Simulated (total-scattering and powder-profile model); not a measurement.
# When intensities mislead: texture in AgCl

AgCl in the orthorhombic space group Cmcm, with a = 3.742 Å, b = 11.113 Å and c = 3.924 Å (computed by DFT). The lines were simulated for Cu Kα₁ radiation, once for crystallites that point in all directions alike and once for a sample with a preferred orientation. Lines that stand closer than their width are drawn as one, and each pattern is scaled to its own strongest.

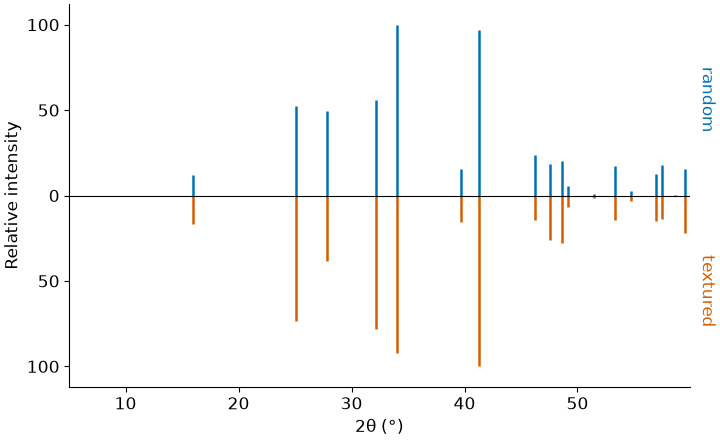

The clearest sign is the peak at 32.2°, (040): 56 % of the strongest in the random powder, 78 % in the textured one. The texture follows the March–Dollase function with parameter 1.2, over 1: crystallites lie mostly with (001) planes standing on the sample's surface, as needles do, and reflections of planes near to (001) lose. AgCl normally takes another structure (Fm3̄m).
